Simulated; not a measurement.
# From PBE to G0W0: Al2O3 (Corundum)

Wanted: the gap of Al2O3 (Corundum) with a many-body correction, and the time that it takes.

Program: an electronic-structure code. Level of theory: PBE, then G0W0 on it, plane waves, PAW. Results are calculated unless marked as measured.

**What was measured.**

- Gap 8.7 eV: optical band gap of host from absorption; optical absorption, quoted from earlier work; bulk crystal (high-purity reference sample) (quoted in “Multi-petahertz electron interference in Cr:Al2O3 solid-state material”, 2018, pmc:5906618).

## (1) The starting structure

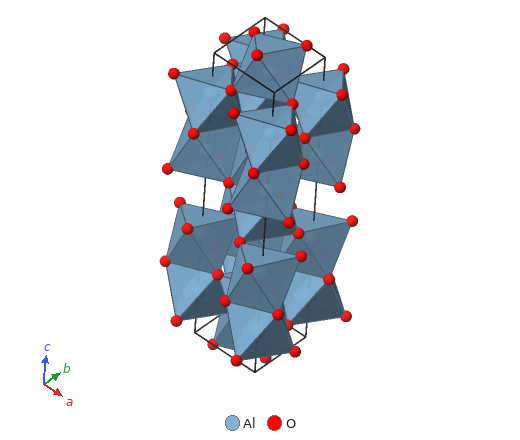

Start, viewed slightly off an axis; aluminium light blue, oxygen red. This picture shows the conventional cell, with its axes. Some periodic images of atoms are drawn too.

The cell and positions come from the Crystallography Open Database and are kept as given unless a step says otherwise. The default PAW set here is soft_2. Its files were made with PBE.

## (2) Bands along the symmetry lines

Levels along a band path and on the mesh show where this functional puts the band edges.

This step: DFT, PBE, plane waves, PAW.

input.yaml reads:

```yaml
crystal:
  lattice:
    - [2.38025, 1.3742379782, 4.3318666667]
    - [-2.38025, 1.3742379782, 4.3318666667]
    - [0.0, -2.7484759565, 4.3318666667]
  atoms:
    - { symbol: Al, position: [0.35216, 0.35216, 0.35216] }
    - { symbol: Al, position: [0.14784, 0.14784, 0.14784] }
    - { symbol: Al, position: [0.64784, 0.64784, 0.64784] }
    - { symbol: Al, position: [0.85216, 0.85216, 0.85216] }
    - { symbol: O, position: [0.55668, 0.94332, 0.25] }
    - { symbol: O, position: [0.25, 0.55668, 0.94332] }
    - { symbol: O, position: [0.94332, 0.25, 0.55668] }
    - { symbol: O, position: [0.44332, 0.05668, 0.75] }
    - { symbol: O, position: [0.75, 0.44332, 0.05668] }
    - { symbol: O, position: [0.05668, 0.75, 0.44332] }
kpoints:
  mp_grid: { grid: [6, 6, 6] }
  band_path:
    path:
      - [[0.0, 0.0, 0.0], [0.5, 0.5, 0.5], [0.7662395205643, 0.2337604794357, 0.5]]
      - [[0.5000000000014, -0.2337604794358, 0.2337604794368], [0.4999999999981, -2.580945159992e-12, -1.621654528566e-12], [0.0, 0.0, 0.0], [0.3668802397186, -0.3668802397186, -2.942912982652e-17]]
      - [[0.6331197602828, -8.434637607857e-15, 0.3668802397184], [0.5000000000026, 1.861410527624e-12, 0.5000000000016], [0.0, 0.0, 0.0]]
    npoints: 10
hamiltonian:
  xc: pbe
scf:
  occupations: { method: fermi_dirac, width: 0.02 }
  n_extra_bands: 7
output:
  forces: true
  stress: true
  eigenvalues: true
  write_density: true
  write_potential: true
  elf: true
  volumetric_format: npy
```

On the command line:

```
$ dft run input.yaml --threads 3 --pin off --max-ram 64512MiB --backend cuda --events-out ev --progress --plain --runs-dir out --devices 1 --max-vram 24GiB  # rebuilt from the run's record
```

Numbers of over 12 decimals in the logs are rounded to 6 here.

What it wrote:

```text
scf.n_extra_bands = 7 over 24 filled bands (N_el = 48.0): the run solves 31 bands
GPUs: using 1 of 1 available (devices: 1).
Engine: dft, x86_64-unknown-linux-gnu
Pseudopotentials: kind: paw
Pseudopotential: Al, paw, valence charge 3, recommended cutoff 420 eV (normal), Al.paw
Pseudopotential: O, paw, valence charge 6, recommended cutoff 420 eV (normal), O.paw
Functional definition: PBE
  parameter kappa = 0.804
  parameter beta = 0.066725
  exchange = pbe_x(kappa = kappa, mu = beta*pi^2/3)
  correlation = pbe_c(beta = beta)
device memory: the entry about to start is reckoned to put 1.6 GiB on a device that reports 76.9 GiB free (of which the cap on the GPU budget leaves the run 24.0 GiB)
GPU FFT provider: cuFFT
GPU libraries: cuBLAS 13.8.1, cuFFT 12.4.0, cuSOLVER 12.3.2
Crystal: 10 atoms, lattice volume = 85.018 Å³
Basis set: ecut = 420 eV, 1653 PW (Γ), exchange–correlation on 72×72×72 points (8 copies of the dense FFT grid, shifted against one another)
Bands: 31, of which v1, the nominal top of the filled ones, is band 24 counted from 1 (23 counted from 0)
Symmetry: 12 space group operations
Space group: R-3c (ITA 167), of the structure as read, at distance tolerance 4.4e-5 Å
k-points: 32 of 216
Non-local potential: Al, projectors of the file, l = 0: 2, l = 1: 2, l = 2: 1
Non-local potential: O, projectors of the file, l = 0: 2, l = 1: 2, l = 2: 1
PAW form: soft (Blöchl's): semilocal exchange-correlation on the pseudo side does not see the compensation charge
PAW one-centre angular grid: Al, 110 points (default); XC on 64 Gauss nodes
PAW one-centre angular grid: O, 110 points (default); XC on 64 Gauss nodes
Initial density: superposition of atomic densities (neutral atoms: chi_scale 0, normalization atom), corrected by the library's trained network
Initial wavefunctions: pseudopotential atomic-orbital guess
GPU buffer pool allocated for 46656 grid points (all kernels)
GPU transforms: local potential and band sums: pruned to the plane-wave sphere, on 36×36×36
Functional: x = pbe(κ = 0.804, μ = 0.219515), c = pbe(β = 0.066725)
SCF iter   1: F=—  HF=-5569.548875 eV  |F-HF|=—  |Δ(HF+E_count)|=         —  Δρ=1.66e-3  dr2=1.06e-3  ethr=1.77e-3  ⟨swp⟩=9.7  Hψ=5717  notcnv=0
preconditioner: auto → Resta (q_TF=auto, 2.480 Å⁻¹)  ε∞=3.7  [insulator: Δε(μ)=6.209 eV  Ē_g=16.861 eV  σ=0.020 eV  W_gap=1.00  n_scr=20 (ndim 8)  ℏωp=27.9 eV  f_vac=0.000  D(μ)=0.00/eV (n_scr^D=0)  ε∞_Penn≈3.7]
SCF iter   2: F=—  HF=-5569.550041 eV  |F-HF|=—  |Δ(HF+E_count)|=   1.17e-3  Δρ=8.81e-4  dr2=2.74e-4  ethr=2.21e-6  ⟨swp⟩=2.7  Hψ=2264  notcnv=0  defer=26
SCF iter   3: F=—  HF=-5569.550703 eV  |F-HF|=—  |Δ(HF+E_count)|=   6.62e-4  Δρ=1.75e-4  dr2=1.46e-5  ethr=5.70e-7  ⟨swp⟩=2.0  Hψ=1721  notcnv=0  defer=26
SCF iter   4: F=—  HF=-5569.550868 eV  |F-HF|=—  |Δ(HF+E_count)|=   1.65e-4  Δρ=4.34e-5  dr2=7.97e-7  ethr=3.04e-8  ⟨swp⟩=2.0  Hψ=1612  notcnv=0  defer=26
iter 5 did not close the SCF: its close was put off for the readings that it lacked (scf_convergence_deferred on its scf_iter line)
SCF iter   5: F=-5569.550868 eV  HF=-5569.550868 eV  |F-HF|=5.86e-8  |Δ(HF+E_count)|=   7.41e-7  Δρ=1.29e-5  dr2=8.42e-8  ethr=1.66e-9  ⟨swp⟩=2.0  Hψ=1725  notcnv=0  defer=26
SCF iter   6: F=-5569.550868 eV  HF=-5569.550868 eV  |F-HF|=1.60e-9  |Δ(HF+E_count)|=   1.98e-8  Δρ=2.24e-6  dr2=2.32e-9  ethr=1.75e-10  ⟨swp⟩=11.6  Hψ=6603  notcnv=0
SCF 1 converged in 6 iterations: F = -5569.550868 eV  dr2 = 2.32e-9
  greatest PAW one-centre occupation: 0.859 electrons in one spin orbital (limit 2), on the O atom at site 8 (counted from 0), in its partial waves of l = 0
device memory: the entry about to start is reckoned to put 3.1 GiB on a device that reports 76.0 GiB free (of which the cap on the GPU budget leaves the run 24.0 GiB)
NSCF: frozen V_eff on 73 k-points, pencils in batches of 32, up to order 140
SCF converged after 6 iterations
Free energy (F): -5569.550868 eV
Harris-Foulkes:  -5569.550868 eV  (|F-HF|=1.60e-9)
Internal energy: -5569.550868 eV  (E = F + TS)
E sigma→0 (E₀):  -5569.550868 eV
Fermi energy:    10.868631 eV
--- Per-component energies (eV) ---
  E_band       = 66.965504
  E_kinetic    = 1184.757189
  E_local      = -1979.098300  (includes V_loc(G=0)·N_el)
  E_nonlocal   = 324.568387
  E_hartree    = 734.070037
  E_xc         = -613.961188
  E_vxc        = -697.573883  (∫ρ·V_xc dr)
  E_paw        = -2822.171599  (= ΣΔE_a)
  E_vpaw       = -233.841840  (= ΣTr[D̂ρ^β])
  E_aug_tail   = 0.015174  (compensation charges beyond the density's cutoff)
  E_ewald      = -2397.730569
  E_smearing   = -0.000000  (= −TS)
  E_closure    = -0.000000  (closes the sum)
  Σ components = -5569.550868   (vs F -5569.550868, Δ=0.00e0)
--- Forces (eV/Å), atoms counted from 1 ---
  atom   1  Al    -0.00000000     0.00000000    -0.02900936
  atom   2  Al    -0.00000000    -0.00000000     0.02900936
  atom   3  Al     0.00000000    -0.00000000     0.02900936
  atom   4  Al     0.00000000     0.00000000    -0.02900936
  atom   5  O     -0.02508959    -0.00000000     0.00000000
  atom   6  O      0.01254480    -0.02172823    -0.00000000
  atom   7  O      0.01254480     0.02172823     0.00000000
  atom   8  O      0.02508959    -0.00000000     0.00000000
  atom   9  O     -0.01254480     0.02172823     0.00000000
  atom  10  O     -0.01254480    -0.02172823    -0.00000000
  max |Σ_I F_I| component: 1.50e-17 eV/Å
--- Stress (GPa, compression-positive) ---
        7.538154       0.000000       0.000000
        0.000000       7.538154       0.000000
        0.000000       0.000000       6.951241
  P = ⅓ Tr σ = 7.3425 GPa (73.425 kbar)
--- Band table (eV; the first three rows and the last of 32) ---
  k-point 0: bands = [... 20 lower, 7.2533, 7.7066, 7.7066, 7.7509, 13.9678, 16.9105, 18.5126, 19.2898, ... 3 higher]
  k-point 1: bands = [... 20 lower, 7.0658, 7.4032, 7.6666, 7.7001, 14.5977, 17.4177, 18.0775, 18.9780, ... 3 higher]
  k-point 2: bands = [... 20 lower, 6.9074, 7.1998, 7.5192, 7.5646, 15.9118, 17.5684, 17.9221, 18.2813, ... 3 higher]
  k-point 31: bands = [... 20 lower, 7.3683, 7.3683, 7.3683, 7.3683, 16.4293, 16.4293, 18.8590, 18.8590, ... 3 higher]
```

The job ended after 5.2 s (1 × NVIDIA H100 80GB HBM3 (shared by 3 runs) with 3 threads of AMD EPYC 7R13 (Zen 3), shared host; peak memory 1 GiB).

Numbers from this step:

```yaml
pressure: 7.343 GPa
filled_bands: 24
gap: 6.217 eV
valence_top_at: Γ
conduction_bottom_at: Γ
least_direct_gap: 6.217 eV
```

Over mesh and path the gap is 6.217 eV, direct, at k = Γ. The pressure in this cell is 7 GPa; the cell is kept.

The electronic bands at the labelled points (eV, zero at the top of the highest nominally filled band):

| point | band 21 | band 22 | band 23 | band 24 | band 25 | band 26 | band 27 | band 28 |
| --- | --- | --- | --- | --- | --- | --- | --- | --- |
| Γ | -0.50 | -0.04 | -0.04 | 0.00 | 6.22 | 9.16 | 10.76 | 11.54 |
| T | -0.38 | -0.38 | -0.38 | -0.38 | 8.68 | 8.68 | 11.11 | 11.11 |
| H2 | -0.85 | -0.85 | -0.51 | -0.51 | 9.71 | 9.71 | 10.13 | 10.13 |
| jump to H0 | -0.85 | -0.85 | -0.51 | -0.51 | 9.71 | 9.71 | 10.13 | 10.13 |
| L | -0.91 | -0.91 | -0.27 | -0.27 | 9.47 | 9.47 | 9.65 | 9.65 |
| Γ | -0.50 | -0.04 | -0.04 | 0.00 | 6.22 | 9.16 | 10.76 | 11.54 |
| S0 | -0.89 | -0.84 | -0.56 | -0.29 | 9.51 | 9.55 | 9.76 | 10.23 |
| jump to S2 | -0.89 | -0.84 | -0.56 | -0.29 | 9.51 | 9.55 | 9.76 | 10.23 |
| F | -1.03 | -0.92 | -0.74 | -0.26 | 9.64 | 9.73 | 9.94 | 10.41 |
| Γ | -0.50 | -0.04 | -0.04 | 0.00 | 6.22 | 9.16 | 10.76 | 11.54 |

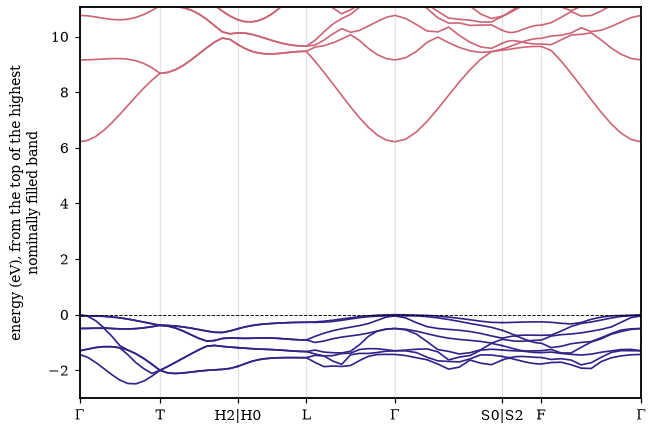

Electronic bands along the path; lines of filled and empty bands in two colours.

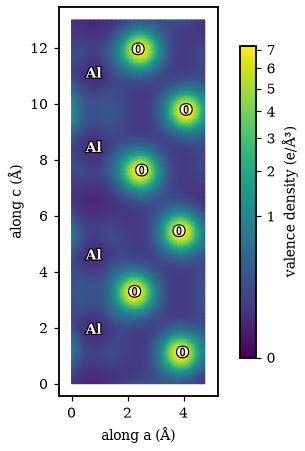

Valence density in the ac plane of the conventional cell at fractional y = 0.000, with atoms of Al and O within 0.2 Å of it. It is the smooth field of the valence electrons, not physical close to the nuclei. The map starts off the cell's origin, so that atoms lie inside it. The colour scale is stretched toward low values.

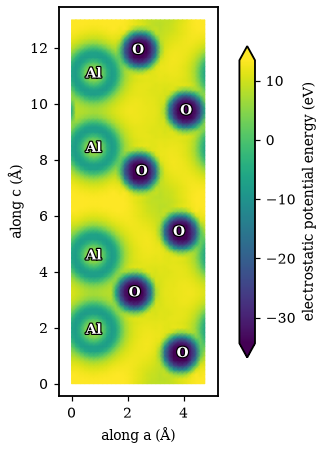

Electrostatic potential energy in the ac plane of the conventional cell at fractional y = 0.000, with atoms of Al and O within 0.2 Å of it. With pseudopotentials it is smooth inside the atoms' cores, unlike the true potential. The map starts off the cell's origin, so that atoms lie inside it.

(Part 1 of 2 ends here.)

[Paths, hosts, dates, memory and timing lines, banners, echoed tables and standing remarks are left out of the program output.]

[Logs are printed without paths, hosts, clocks, repeated set-up lines and the standing remarks that a program may print on its own settings, such as how far it seeks lower states.]

[Runs of the session that timed out or met a known fault of the program may be left out.]

[Cells called generated may have been cut or substituted from an entry of the Crystallography Open Database or the Materials Project.]

[Hosts, paths, dates, database ids (printed as entryN), source tags and the programs' standing remarks are cut or masked in the printed files.]

[Where an RPA ε∞ is given, it is that of the G0W0 mesh and is not shown converged in it. Names of k-points follow the symmetry that the program found, which can be lower than the space group named. Band edges on a path are those of the sampled points; other points can move an edge, and change direct to indirect where valleys lie close.]

[Hybrid gaps are those of their k-mesh and are not shown converged in it.]
